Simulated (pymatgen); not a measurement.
# CsGeCl₃ seen with X-rays and with neutrons

CsGeCl₃, trigonal, space group R3m (No. 160); a = 7.694 Å and c = 9.535 Å (computed by DFT). The two patterns below are simulations from the same structure, for Cu Kα radiation (1.5418 Å) and neutrons of 1.5402 Å (without magnetic scattering). The axis d doesn’t depend on the wavelength, so lines of the same planes stand at the same place.

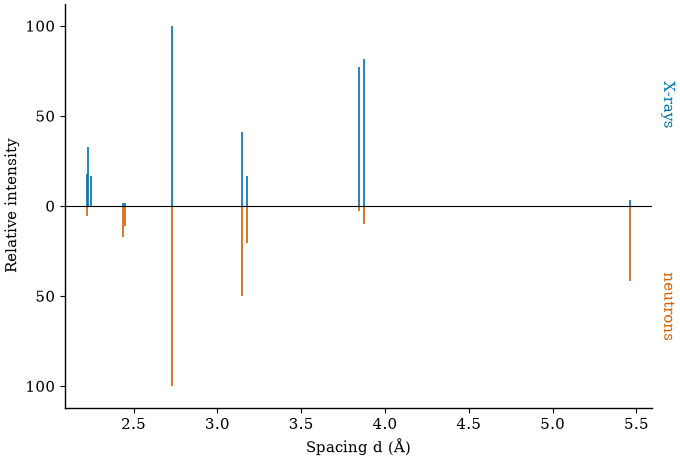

(202), at d = 2.731 Å, is the strongest line with both in the range shown. (101) goes from 3 % with X-rays to 41 % with neutrons. (110) goes from 77 % with X-rays to 3 % with neutrons. X-rays scatter from electrons, so Cs with 55 of them outweighs Cl with 17, and the atoms' scattering falls off towards small d. Neutrons scatter from nuclei, without such a fall-off, and with scattering lengths that have nothing to do with the number of electrons: 5.4 fm for Cs, 8.2 fm for Ge and 9.6 fm for Cl. Both patterns are scaled to their strongest line in the range shown; lines under about 2 % are missing. Whether CsGeCl₃ takes this structure at room conditions isn't tested here.

Run times and hardware (pymatgen, CsGeCl3), all on 1 thread of AMD EPYC 7R43 (Zen 3), shared host:

| run | wall time |
| --- | --- |
| X-ray powder pattern | 2.4 s |
| neutron powder pattern | 3.2 s |
